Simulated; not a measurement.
# The refractive index n and extinction coefficient k of CdWO₄

CdWO₄ (space group P2/c, No. 13), with a = 5.014 Å, b = 5.896 Å, c = 5.058 Å and β = 91.2°. The program computed the response with PBEsol, from independent transitions between the bands, on a mesh of 4 × 4 × 4 k-points with the bands interpolated in between, with Gaussian lines of 0.17 eV full width. The curves follow from the dielectric function for the field along x.

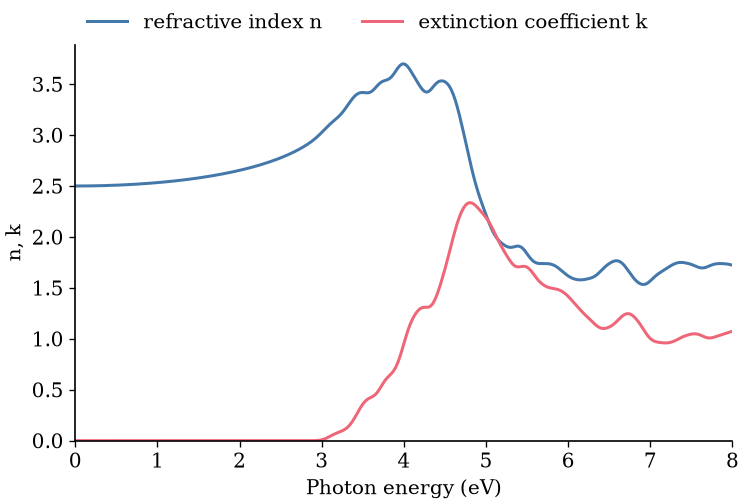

Far below the gap n is 2.50, and at 2 eV it has grown to 2.65. The smallest vertical gap is 3.01 eV. k, which sets how fast the wave dies away, is largest at 4.8 eV (2.34).

Excitons are missing, so measured absorption is stronger near its onset. Local fields are left out too. The gap of PBEsol is as a rule too small: direct transitions that show just above it here may need more energy in the real crystal. Spin–orbit coupling, sizeable for W, isn't included.

Run time: 72 s on 4 threads of Intel Xeon Platinum 8259CL at 2.50GHz (Skylake/Cascade Lake), shared host (SCF, optical response and bands, PBEsol, CdWO4, 12 atoms, k-mesh 4×3×4, cutoff 420 eV, dense mesh 4×4×4).
